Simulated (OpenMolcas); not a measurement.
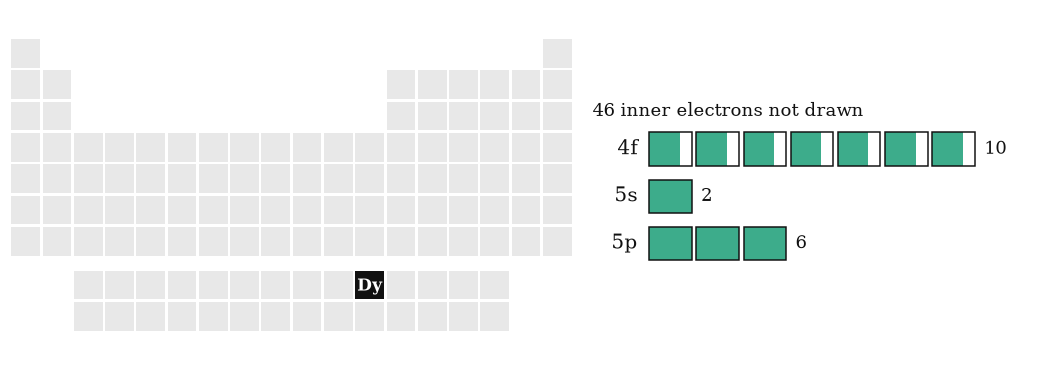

Figure 1. Left, the place of dysprosium in the periodic table; right, the outer shells of the leading configuration of the lowest level: a box for each of the 2l + 1 orbitals, shaded by the share of the shell that is filled, with the electron count at the right.

## Multiconfigurational calculation: Dy²⁺ (part 1 of 2)

Dy²⁺, among 6 point charges of −1.5 e at 2.56 Å, octahedron (Oh), whose field is part of the energies. Computed at this level: state-averaged CASSCF, active space 10 electrons in the shell 4f, basis ANO-RCC-VDZP, DKH2 scalar Hamiltonian, spin-orbit coupling by RASSI with atomic mean-field integrals (OpenMolcas).

## Input file
```
&GATEWAY
Coord
1

Dy 0.0 0.0 0.0
Basis=ANO-RCC-VDZP
Group=XYZ
NoMove
AngMom=0.0 0.0 0.0
AMFI
XField
3 Angstrom 0
2.560000 0.000000 0.000000 -1.500000
0.000000 2.560000 0.000000 -1.500000
0.000000 0.000000 2.560000 -1.500000
&SEWARD
&RASSCF
FileOrb=start.orb
Symmetry=1
Spin=5
nActEl=10 0 0
Inactive=15 12
Ras2=0 7
CIRoot=35 35 1
SDav=35
CIMx=300
Iter=120 100
PrWF=0.3
OrbListing=Nothing
MaxOrb=0
>>> COPY $Project.JobIph JOB001
&RASSCF
FileOrb=start.orb
Symmetry=1
Spin=3
nActEl=10 0 0
Inactive=15 12
Ras2=0 7
CIRoot=162 162 1
SDav=210
CIMx=300
Iter=120 100
PrWF=0.3
OrbListing=Nothing
MaxOrb=0
CIOnly
>>> COPY $Project.JobIph JOB002
&RASSCF
FileOrb=start.orb
Symmetry=1
Spin=1
nActEl=10 0 0
Inactive=15 12
Ras2=0 7
CIRoot=162 162 1
SDav=196
CIMx=300
Iter=120 100
PrWF=0.3
OrbListing=Nothing
MaxOrb=0
CIOnly
>>> COPY $Project.JobIph JOB003
&RASSI
NrOfJobIphs=3 33 106 31
1 2 3 4 5 6 7 8 9 10 11 12 13 14 15 16 17 18 19 20 21 22 23 24 25 26 27
28 29 30 31 32 33
1 2 3 4 5 6 7 8 9 10 11 12 13 14 15 16 17 18 19 20 21 22 23 24 25 26 27
28 29 30 31 32 33 34 35 36 37 38 39 40 41 42 43 44 45 46 47 48 49 50 51
52 53 54 55 56 57 58 59 60 61 62 63 64 65 66 67 68 69 70 71 72 73 74 75
76 77 78 79 80 81 82 83 84 85 86 87 88 89 90 91 92 93 94 95 96 97 98 99
100 101 102 103 104 105 106
1 2 3 4 5 6 7 8 9 10 11 12 13 14 15 16 17 18 19 20 21 22 23 24 25 26 27
28 29 30 31
IphNames
JOB001
JOB002
JOB003
EJob
SpinOrbit
DIPRint=1.0
SOCoupling=1000.0
Subsets=2
Property=9
'ANGMOM' 1 'ANGMOM' 2 'ANGMOM' 3 'MLTPL  1' 1 'MLTPL  1' 2 'MLTPL  1' 3
'AMFI' 1 'AMFI' 2 'AMFI' 3
SOProperty=3
'ANGMOM' 1 'ANGMOM' 2 'ANGMOM' 3
```

The file start.orb holds starting orbitals from an earlier step. A driver script formed the levels outside the program, from RASSI's spin-orbit matrix and the active-space energies, averaged over the components of each term or state.

Launched with:
```bash
OMP_NUM_THREADS=1 MOLCAS_MEM=2252 MOLCAS_PROJECT=a pymolcas a.inp > a.log  # once for each step of the input, in one work folder
```

## Log (extracts)
```
--- SEWARD ---
Basis set label: DY.ANO-RCC...7S6P4D2F1G.

      Electronic valence basis set:
      ------------------
      Associated Effective Charge  66.000000 au
      Associated Actual Charge     66.000000 au
      Nuclear Model: Point charge

      Shell  nPrim  nBasis  Cartesian Spherical Contaminant
         s      25       7        X
         p      22       6        X
         d      15       4                 X
         f      11       2                 X
         g       4       1                 X
                  Relativistic Douglas-Kroll-Hess integrals:
                    - DKH order of Hamiltonian: 2
                    - DKH order of Properties : 0
                  Atomic mean-field integrals
--- RASSCF ---
Wave function specifications:
      -----------------------------

      Number of closed shell electrons          54
      Number of electrons in active shells      10
      Max number of holes in RAS1 space          0
      Max nr of electrons in RAS3 space          0
      Number of inactive orbitals               27
      Number of active orbitals                  7
      Number of secondary orbitals              34
      Spin quantum number                      2.0
      State symmetry                             1
Orbital specifications:
      -----------------------

      Symmetry species                           1   2
                                                ag  au
      Frozen orbitals                            0   0
      Inactive orbitals                         15  12
      Active orbitals                            0   7
      RAS1 orbitals                              0   0
      RAS2 orbitals                              0   7
      RAS3 orbitals                              0   0
      Secondary orbitals                        21  13
      Deleted orbitals                           0   0
      Number of basis functions                 36  32
      Number of CSFs                            35
      Number of root(s) required                35
      Iter CI   SX   CI       RASSCF       Energy    max ROT     max BLB   max BLB  Level Ln srch  Step   QN
          iter iter root      energy       change     param      element    value   shift minimum  type update
 Nr of preliminary CI iterations:   1
      Total energies have been shifted. Add               -12000.00 au
        1   1   10    0  -149.40336379    0.00E+00  -3.13E-02   14  27 2 -1.15E-01*  0.03   0.00    SX    NO
        2   1    9    0  -149.39874971    4.61E-03* -3.57E-02   16  29 2  1.36E-01*  0.00   0.00    SX    NO
        3   1    9    0  -149.38735561    1.14E-02*  4.46E-02   14  27 2 -1.67E-01*  0.09   0.00    SX    NO
        4   1    9    0  -149.37123921    1.61E-02*  5.37E-02   14  27 2  2.10E-01*  0.00   0.00    SX    NO
        5   1    9    0  -149.35074861    2.05E-02* -3.49E-02   14  27 2 -2.43E-01*  0.15   0.45    SX   YES
        6   1    9    0  -149.41674519   -6.60E-02*  6.12E-03   18  31 2  4.76E-02*  0.00   0.84    QN   YES
        7   1    8    0  -149.41925340   -2.51E-03*  7.76E-04   14  27 2 -4.09E-03*  0.00   0.92    QN   YES
        8   1    7    0  -149.41927522   -2.18E-05*  1.82E-04   13  21 1  1.30E-04*  0.00   0.99    QN   YES
        9   1    6    0  -149.41927530   -7.52E-08* -3.39E-05   16  25 2  2.33E-05   0.00   0.88    QN   YES
       10   1    4    0  -149.41927530   -3.36E-09   6.49E-07    8  24 2 -3.38E-06   0.00   1.01    QN   YES
      Convergence after 10 iterations
       11   1    4    0  -149.41927530    2.73E-11   6.49E-07   14  27 1  2.63E-07   0.00   1.01    QN   YES
      Natural orbitals and occupation numbers for root  1
      sym 2:   1.158536   1.000000   1.841464   1.158536   1.841464   1.841464   1.158536
      Natural orbitals and occupation numbers for root  2
      sym 2:   1.036980   1.354777   1.644390   1.625546   1.373826   1.512372   1.452110
      Natural orbitals and occupation numbers for root  3
      sym 2:   1.421304   1.679906   1.695166   1.262641   1.282935   1.562804   1.095243
::    RASSCF root number  1 Total energy: -12149.49446210
::    RASSCF root number  2 Total energy: -12149.49444289
::    RASSCF root number  3 Total energy: -12149.49444289
::    RASSCF root number  4 Total energy: -12149.49444289
::    RASSCF root number  5 Total energy: -12149.49443359
::    RASSCF root number  6 Total energy: -12149.49443359
::    RASSCF root number  7 Total energy: -12149.49374824
::    RASSCF root number  8 Total energy: -12149.49374824
::    RASSCF root number  9 Total energy: -12149.49374824
::    RASSCF root number 10 Total energy: -12149.49367177
::    RASSCF root number 11 Total energy: -12149.49367177
::    RASSCF root number 12 Total energy: -12149.49367177
::    RASSCF root number 13 Total energy: -12149.49356483
::    RASSCF root number 14 Total energy: -12149.41964308
::    RASSCF root number 15 Total energy: -12149.41964308
::    RASSCF root number 16 Total energy: -12149.41964308
::    RASSCF root number 17 Total energy: -12149.41929775
::    RASSCF root number 18 Total energy: -12149.41914837
::    RASSCF root number 19 Total energy: -12149.41914837
::    RASSCF root number 20 Total energy: -12149.41914837
::    RASSCF root number 21 Total energy: -12149.41862056
::    RASSCF root number 22 Total energy: -12149.37759828
::    RASSCF root number 23 Total energy: -12149.37759828
::    RASSCF root number 24 Total energy: -12149.37759828
::    RASSCF root number 25 Total energy: -12149.37646894
::    RASSCF root number 26 Total energy: -12149.37646894
::    RASSCF root number 27 Total energy: -12149.37596446
::    RASSCF root number 28 Total energy: -12149.37596446
::    RASSCF root number 29 Total energy: -12149.37596446
::    RASSCF root number 30 Total energy: -12149.37525858
--- RASSCF ---
Wave function specifications:
      -----------------------------

      Number of closed shell electrons          54
      Number of electrons in active shells      10
      Max number of holes in RAS1 space          0
      Max nr of electrons in RAS3 space          0
      Number of inactive orbitals               27
      Number of active orbitals                  7
      Number of secondary orbitals              34
      Spin quantum number                      1.0
      State symmetry                             1
Orbital specifications:
      -----------------------

      Symmetry species                           1   2
                                                ag  au
      Frozen orbitals                            0   0
      Inactive orbitals                         15  12
      Active orbitals                            0   7
      RAS1 orbitals                              0   0
      RAS2 orbitals                              0   7
      RAS3 orbitals                              0   0
      Secondary orbitals                        21  13
      Deleted orbitals                           0   0
      Number of basis functions                 36  32
      Number of CSFs                           210
      Number of root(s) required               162
      Iter CI   SX   CI       RASSCF       Energy    max ROT     max BLB   max BLB  Level Ln srch  Step   QN
          iter iter root      energy       change     param      element    value   shift minimum  type update
 Nr of preliminary CI iterations:   1
        1   1    0    0-12149.31809322    0.00E+00   0.00E+00   17  30 2 -9.67E-03*  0.00   0.00    SX    NO
      Natural orbitals and occupation numbers for root  1
      sym 2:   1.439202   1.438616   1.414970   1.420104   1.421870   1.436952   1.428286
      Natural orbitals and occupation numbers for root  2
      sym 2:   1.436736   1.438608   1.415024   1.420116   1.429476   1.438900   1.421140
      Natural orbitals and occupation numbers for root  3
      sym 2:   1.409531   1.438610   1.442064   1.408601   1.440780   1.440264   1.420150
::    RASSCF root number  1 Total energy: -12149.40548756
::    RASSCF root number  2 Total energy: -12149.40548756
::    RASSCF root number  3 Total energy: -12149.40548756
::    RASSCF root number  4 Total energy: -12149.40547506
::    RASSCF root number  5 Total energy: -12149.40547506
::    RASSCF root number  6 Total energy: -12149.40547506
::    RASSCF root number  7 Total energy: -12149.40535472
::    RASSCF root number  8 Total energy: -12149.40532374
::    RASSCF root number  9 Total energy: -12149.40532374
::    RASSCF root number 10 Total energy: -12149.40532374
::    RASSCF root number 11 Total energy: -12149.40530624
::    RASSCF root number 12 Total energy: -12149.40530624
::    RASSCF root number 13 Total energy: -12149.40527574
::    RASSCF root number 14 Total energy: -12149.40527574
::    RASSCF root number 15 Total energy: -12149.40527574
::    RASSCF root number 16 Total energy: -12149.38098392
::    RASSCF root number 17 Total energy: -12149.38098392
::    RASSCF root number 18 Total energy: -12149.38098392
::    RASSCF root number 19 Total energy: -12149.38086376
::    RASSCF root number 20 Total energy: -12149.38086376
::    RASSCF root number 21 Total energy: -12149.38086376
::    RASSCF root number 22 Total energy: -12149.38040067
::    RASSCF root number 23 Total energy: -12149.38040067
::    RASSCF root number 24 Total energy: -12149.38027471
::    RASSCF root number 25 Total energy: -12149.38027471
::    RASSCF root number 26 Total energy: -12149.38027471
::    RASSCF root number 27 Total energy: -12149.37122419
::    RASSCF root number 28 Total energy: -12149.37122419
::    RASSCF root number 29 Total energy: -12149.37122419
::    RASSCF root number 30 Total energy: -12149.37121791
--- RASSCF ---
Wave function specifications:
      -----------------------------

      Number of closed shell electrons          54
      Number of electrons in active shells      10
      Max number of holes in RAS1 space          0
      Max nr of electrons in RAS3 space          0
      Number of inactive orbitals               27
      Number of active orbitals                  7
      Number of secondary orbitals              34
      Spin quantum number                      0.0
      State symmetry                             1
Orbital specifications:
      -----------------------

      Symmetry species                           1   2
                                                ag  au
      Frozen orbitals                            0   0
      Inactive orbitals                         15  12
      Active orbitals                            0   7
      RAS1 orbitals                              0   0
      RAS2 orbitals                              0   7
      RAS3 orbitals                              0   0
      Secondary orbitals                        21  13
      Deleted orbitals                           0   0
      Number of basis functions                 36  32
      Number of CSFs                           196
      Number of root(s) required               162
      Iter CI   SX   CI       RASSCF       Energy    max ROT     max BLB   max BLB  Level Ln srch  Step   QN
          iter iter root      energy       change     param      element    value   shift minimum  type update
 Nr of preliminary CI iterations:   1
        1   1    0    0-12149.24294596    0.00E+00   0.00E+00   17  30 2 -1.67E-02*  0.00   0.00    SX    NO
      Natural orbitals and occupation numbers for root  1
      sym 2:   1.581271   1.393581   1.512404   1.249417   1.496957   1.526734   1.239635
      Natural orbitals and occupation numbers for root  2
      sym 2:   1.244335   1.611999   1.393581   1.349462   1.383432   1.399602   1.617588
      Natural orbitals and occupation numbers for root  3
      sym 2:   1.652721   1.131125   1.621329   1.496061   1.276812   1.524040   1.297913
::    RASSCF root number  1 Total energy: -12149.35128103
::    RASSCF root number  2 Total energy: -12149.35128103
::    RASSCF root number  3 Total energy: -12149.35128087
::    RASSCF root number  4 Total energy: -12149.35128087
::    RASSCF root number  5 Total energy: -12149.35128087
::    RASSCF root number  6 Total energy: -12149.35122850
::    RASSCF root number  7 Total energy: -12149.35122850
::    RASSCF root number  8 Total energy: -12149.35122850
::    RASSCF root number  9 Total energy: -12149.35117840
::    RASSCF root number 10 Total energy: -12149.35117840
::    RASSCF root number 11 Total energy: -12149.35117840
::    RASSCF root number 12 Total energy: -12149.35098693
::    RASSCF root number 13 Total energy: -12149.35094526
::    RASSCF root number 14 Total energy: -12149.35094526
::    RASSCF root number 15 Total energy: -12149.35094526
::    RASSCF root number 16 Total energy: -12149.35093121
::    RASSCF root number 17 Total energy: -12149.35093121
::    RASSCF root number 18 Total energy: -12149.33533291
::    RASSCF root number 19 Total energy: -12149.33533291
::    RASSCF root number 20 Total energy: -12149.33533291
::    RASSCF root number 21 Total energy: -12149.33435757
::    RASSCF root number 22 Total energy: -12149.33435757
::    RASSCF root number 23 Total energy: -12149.32348543
::    RASSCF root number 24 Total energy: -12149.32294473
::    RASSCF root number 25 Total energy: -12149.32294473
::    RASSCF root number 26 Total energy: -12149.32294473
::    RASSCF root number 27 Total energy: -12149.32251773
::    RASSCF root number 28 Total energy: -12149.32251773
::    RASSCF root number 29 Total energy: -12149.32154865
::    RASSCF root number 30 Total energy: -12149.32154865
```

(Continued in part 2.) Outcome of the run: converged.

Time and hardware: the OpenMolcas run behind this took 57 s on one thread (processor not recorded).
